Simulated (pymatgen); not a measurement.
# Which cubic lattice, and how large?

The plot shows the powder lines of a cubic crystal, for X-rays of 0.6887 Å. The first six lines stand at 2θ = 6.45°, 10.55°, 12.37°, 12.92°, 14.94° and 16.28°. What is the lattice, and how long is the edge of its cell?

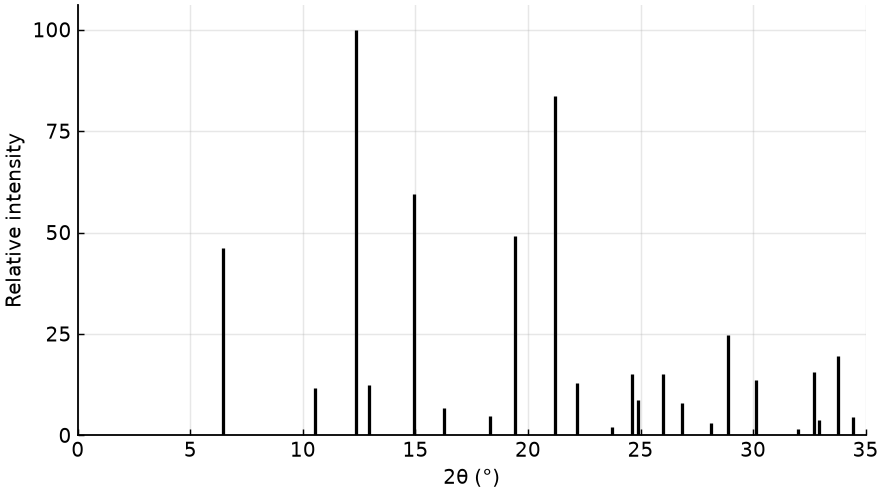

## Working

For a cubic cell sin² θ = λ²(h² + k² + l²)/(4a²), so the values of sin² θ stand to each other as sums of three squares. Divided by the first they become whole only when multiplied by 3:

```
2θ (°)   sin² θ  ratio to the first  × 3  hkl   a (Å)
  6.45  0.00316               1.000    3  111  10.602
 10.55  0.00845               2.671    8  220  10.594
 12.37  0.01161               3.668   11  311  10.600
 12.92  0.01266               4.000   12  222  10.602
 14.94  0.01690               5.340   16  400  10.595
 16.28  0.02005               6.335   19  331  10.601
```

The sums 3, 8, 11, 12, 16, 19 belong to indices that are all even or all odd ((111), (220), (311), (222), (400), (331)), which marks a face-centred lattice. Each line then gives a = λ√(h² + k² + l²)/(2 sin θ); the mean is 10.599 Å. The lines were computed for In₂FeS₄ (space group Fd3̄m) with a = 10.598 Å. Lines under 0.5 % of the strongest are left out.

Cost of the run (pymatgen, X-ray powder pattern, In2FeS4): 1.6 s of wall time on 1 thread of Arm Neoverse V2, shared host.
